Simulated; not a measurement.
**LuGa5Co: relaxation and properties**

Aim: for LuGa5Co, find the equilibrium cell.

Computed with an electronic-structure code (DFT PBEsol, scalar-relativistic, plane waves, PAW, unless a step's input says otherwise).

**What was measured.**

From “Single Crystal Growth, Transport, and Electronic Band Structure of YCoGa5”, 2013, arxiv:1307.3643, for a bulk crystal of LuGa5Co: lattice constant a 4.184 ± 0.003 Å; lattice constant c 6.718 ± 0.007 Å.

How close the calculation comes is told below.

**1. Starting point**

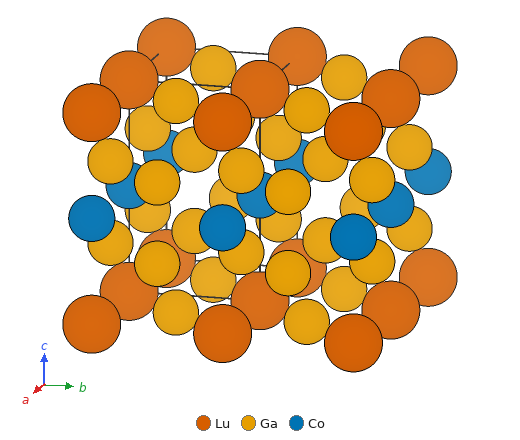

The starting structure, seen slightly off an axis (lutetium orange, gallium amber, cobalt blue). 2×2×1 cells are drawn. Atoms on the faces are drawn again on the opposite ones.

Coordinates:

```
CELL_PARAMETERS angstrom
4.20530 0.00000 0.00000
0.00000 4.20530 0.00000
0.00000 0.00000 6.75100
ATOMIC_POSITIONS crystal
Lu 0.00000 0.00000 0.00000
Ga 0.00000 0.50000 0.30773
Ga 0.00000 0.50000 0.69227
Ga 0.50000 0.00000 0.30773
Ga 0.50000 0.00000 0.69227
Ga 0.50000 0.50000 0.00000
Co 0.00000 0.00000 0.50000
```

The structure comes from the Materials Project (structure only).

**2. Quick check of gap, pressure and forces**

Contents of input.yaml:

```yaml
crystal:
  lattice:
    - [4.205297, 0.0, 0.0]
    - [0.0, 4.205297, 0.0]
    - [0.0, 0.0, 6.751003]
  atoms:
    - { symbol: Lu, position: [0.0, 0.0, 0.0] }
    - { symbol: Ga, position: [0.0, 0.5, 0.307732] }
    - { symbol: Ga, position: [0.0, 0.5, 0.692268] }
    - { symbol: Ga, position: [0.5, 0.0, 0.307732] }
    - { symbol: Ga, position: [0.5, 0.0, 0.692268] }
    - { symbol: Ga, position: [0.5, 0.5, 0.0] }
    - { symbol: Co, position: [0.0, 0.0, 0.5] }
basis:
  ecutwfc: 420
kpoints:
  mp_grid: { grid: [4, 4, 4] }
hamiltonian:
  xc: pbesol
scf:
  occupations: { method: gaussian, width: 0.1 }
output:
  forces: true
  stress: true
  eigenvalues: true
```

Started as:

```bash
> dft run input.yaml --threads 2 --pin off --max-ram 5120MiB --backend cpu --events-out ev --progress --plain --runs-dir out
```

What it wrote:

```text
[... 38 lines left out ...]
SCF 1 converged in 9 iterations: F = -38423.618598 eV  dr2 = 2.44e-8
SCF converged after 9 iterations
Free energy (F): -38423.618598 eV
Harris-Foulkes:  -38423.618598 eV  (|F-HF|=1.12e-8)
Internal energy: -38423.598974 eV  (E = F + TS)
E sigma→0 (E₀):  -38423.608786 eV
Entropy (-TS):   -0.019624 eV (-2.803 meV/atom)
Fermi energy:    12.705269 eV
--- Per-component energies (eV) ---
  E_band       = -344.873974
  E_kinetic    = 1458.199855
  E_local      = -18868.307306  (includes V_loc(G=0)·N_el)
  E_nonlocal   = 3160.498709
  E_hartree    = 8423.536129
  E_xc         = -721.306578
  E_vxc        = -758.187006  (∫ρ·V_xc dr)
  E_paw        = -18479.143899  (= ΣΔE_a)
  E_vpaw       = -2184.156404  (= ΣTr[D̂ρ^β])
  E_aug_tail   = -0.000456  (compensation charges beyond the density's cutoff)
  E_ewald      = -13402.770903
  E_core_change = 5.695476  (= ΣΔE_core)
  E_smearing   = -0.019624  (= −TS)
  E_closure    = -0.000000  (closes the sum)
  Σ components = -38423.618598   (vs F -38423.618598, Δ=0.00e0)
--- Forces (eV/Å), atoms counted from 1 ---
  atom   1  Lu     0.00000000    -0.00000000     0.00000000
  atom   2  Ga    -0.00000000     0.00000000     0.05885295
  atom   3  Ga     0.00000000     0.00000000    -0.05885295
  atom   4  Ga     0.00000000     0.00000000     0.05885295
  atom   5  Ga    -0.00000000     0.00000000    -0.05885295
  atom   6  Ga     0.00000000    -0.00000000     0.00000000
  atom   7  Co    -0.00000000    -0.00000000     0.00000000
  max |Σ_I F_I| component: 3.27e-26 eV/Å
--- Stress (GPa, compression-positive) ---
       -5.507958       0.000000      -0.000000
        0.000000      -5.507958       0.000000
       -0.000000       0.000000      -5.489042
  P = ⅓ Tr σ = -5.5017 GPa (-55.017 kbar)
--- Band table (eV; the first three rows and the last of 18) ---
  k-point 0: bands = ["-81.5155", "-44.9986", "-44.9986", "-44.8991", "-43.1723", "-13.9209", "-13.9069", "-13.9069", "-2.2630", "-2.1927", "-2.1707", "-2.1417", "-2.1389", "-2.1263", "-2.1263", "-2.1197", "-2.1197", "-2.0945", "-2.0082", "-2.0052", "-2.0052", "-1.9897", "-1.9822", "-1.9452", "-1.9102", "-1.9052", "-1.9052", "-1.8796", "-1.8377", "-1.8377", "-1.8028", "-1.7928", "-1.7630", "1.8898", "5.1519", "5.5923", "7.9199", "7.9293", "7.9460", "7.9460", "7.9621", "7.9621", "7.9685", "7.9729", "10.2326", "10.2326", "10.6722", "10.7198", "10.7198", "10.9096", "11.5083", "12.1979", "13.5054", "13.5054", "13.9822", "14.3629", "14.4633", "14.9710", "14.9710", "15.5166", "16.1682", "17.2349", "17.9364", "18.1278", "18.1278"]
  k-point 1: bands = ["-81.5155", "-44.9986", "-44.9986", "-44.8991", "-43.1723", "-13.9211", "-13.9069", "-13.9069", "-2.2469", "-2.1866", "-2.1821", "-2.1821", "-2.1499", "-2.1470", "-2.1425", "-2.1100", "-2.0484", "-2.0484", "-2.0089", "-2.0062", "-2.0039", "-2.0039", "-2.0006", "-1.9248", "-1.9110", "-1.9012", "-1.9012", "-1.8915", "-1.8586", "-1.8586", "-1.8028", "-1.7929", "-1.7520", "2.1113", "3.8941", "7.1393", "7.8474", "7.9462", "7.9462", "7.9623", "7.9623", "7.9729", "7.9751", "8.0808", "10.2795", "10.2795", "10.3589", "10.4697", "10.6989", "10.6989", "11.5089", "12.5593", "12.7533", "13.1804", "13.1804", "14.8324", "14.8506", "15.5138", "15.5899", "15.5899", "16.7348", "17.2626", "17.6660", "17.6660", "17.9727"]
  k-point 2: bands = ["-81.5155", "-44.9986", "-44.9986", "-44.8991", "-43.1723", "-13.9214", "-13.9069", "-13.9069", "-2.2228", "-2.2037", "-2.2037", "-2.1762", "-2.1592", "-2.1590", "-2.1183", "-2.1167", "-2.0407", "-2.0269", "-2.0269", "-2.0127", "-2.0043", "-1.9716", "-1.9716", "-1.9118", "-1.9116", "-1.9072", "-1.9072", "-1.8996", "-1.8848", "-1.8848", "-1.8027", "-1.7929", "-1.7431", "2.6445", "2.9446", "7.8273", "7.9415", "7.9463", "7.9463", "7.9625", "7.9625", "7.9729", "8.1972", "8.7392", "9.4795", "9.9760", "10.3388", "10.3388", "10.6647", "10.6647", "11.5095", "11.9103", "12.9622", "12.9622", "13.0430", "15.0613", "15.5110", "16.0950", "16.1259", "16.1259", "16.3590", "16.4742", "17.1743", "17.7878", "17.7878"]
  k-point 17: bands = ["-81.5156", "-44.9988", "-44.9988", "-44.8990", "-43.1710", "-13.9477", "-13.9477", "-13.9108", "-2.1851", "-2.1851", "-2.1587", "-2.1340", "-2.0861", "-2.0861", "-2.0721", "-2.0601", "-2.0512", "-2.0512", "-2.0318", "-2.0126", "-2.0126", "-2.0113", "-2.0022", "-1.9859", "-1.9859", "-1.9724", "-1.9202", "-1.8915", "-1.8915", "-1.8623", "-1.8424", "-1.7907", "-1.7907", "5.8618", "5.8618", "6.0555", "7.1659", "7.1659", "7.8376", "7.8597", "7.9596", "7.9596", "7.9668", "7.9901", "7.9901", "8.0709", "8.3670", "9.0580", "11.1959", "11.2933", "11.2933", "11.5934", "11.7513", "11.7513", "11.9354", "13.7399", "15.2599", "15.2599", "15.6527", "16.0714", "16.5872", "18.5451", "18.7181", "19.4646", "20.0425"]
```

Wall time 29 s (2 threads of Intel Xeon at 2.50GHz (Skylake/Cascade Lake), shared host); peak memory 0.53 GiB.

From the probe: pressure -5.5 GPa, largest force 0.06 eV/Å, gap on this mesh none (metal). By this gap the next run takes a mesh of 8×8×6.

(Continued in part 2 of 2.)
